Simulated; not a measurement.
## Single-point calculation of BNHCl

The run: single-point calculation of BNHCl. Method and program: RKS PBE-D4/def2-TZVPP.

The geometry comes from this level: PBE0-D4/def2-TZVP.

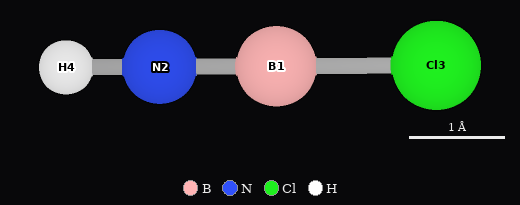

*The structure (ball-and-stick view, seen on its broad side; atoms are numbered from 1 in the order of the input).*

**The input**
```yaml
crystal:
  periodic: [false, false, false]
  atoms:
    - {symbol: B, position_ang: [-1.208312, 1.072270, -0.281374]}
    - {symbol: N, position_ang: [-1.216891, 1.059911, -1.514840]}
    - {symbol: Cl, position_ang: [-1.196340, 1.089848, 1.409866]}
    - {symbol: H, position_ang: [-1.224241, 1.048812, -2.505284]}
basis:
  gaussian: {orbitals: def2-TZVPP}
hamiltonian: {xc: pbe, dispersion: d4}
```

Launched with:
```bash
dft run in.yaml --threads 4 --pin off --events-out ev --progress --plain --max-ram 9574MiB
```

**Output**
```
Functional definition: PBE
  name "PBE"
  cite "Perdew, Burke & Ernzerhof, Phys. Rev. Lett. 77, 3865 (1996) doi:10.1103/PhysRevLett.77.3865"
  parent pbe
  parameter kappa = 0.804
  parameter beta = 0.06672455060314922
  exchange = pbe_x(kappa = kappa, mu = beta*pi^2/3)
  correlation = pbe_c(beta = beta)
677 factors; their error is unknown
mean field evaluation 1: about -14687.0136 eV, gradient 7.9e1 eV
mean field evaluation 2: about -14618.2912 eV, gradient 1.5e2 eV
mean field evaluation 4: about -14698.4179 eV, gradient 2.2e1 eV
mean field evaluation 8: about -14699.5801 eV, gradient 1.1e-1 eV
mean field evaluation 16: about -14699.5701 eV, gradient 3.1e-5 eV
mean field -14699.57010224 eV, -540.1992375309 hartree, gradient 3.1e-5 eV, S^2 0.000000; 0 other end points of the search recorded, 0 dependent functions left out
reference -14699.57013576 eV, -540.1992387625 hartree; 15, 15 occupied and 103, 103 virtual orbitals, 677 factors
Total energy: -14699.63244008 eV, -540.2015284040 hartree
```

**Summary**

```json
{"quantity": "outcome", "value": "converged"}
{"quantity": "total energy", "value": "−14699.6324 eV"}
{"quantity": "mean-field energy", "value": "−14699.5701 eV"}
{"quantity": "dispersion energy", "value": "−0.0623 eV"}
{"quantity": "SCF solution under orbital rotations", "value": "stable"}
{"quantity": "hardware", "value": "4 threads of Arm Neoverse V1, 23 GiB of memory available, shared host"}
{"quantity": "peak memory", "value": "0.51 GiB"}
```

Time and hardware: the PBE-D4/def2-TZVPP run behind this (4 atoms in its input) took 0.45 s on 4 threads of Arm Neoverse V2. The machine was shared, so the time is rough. The program was a development build.
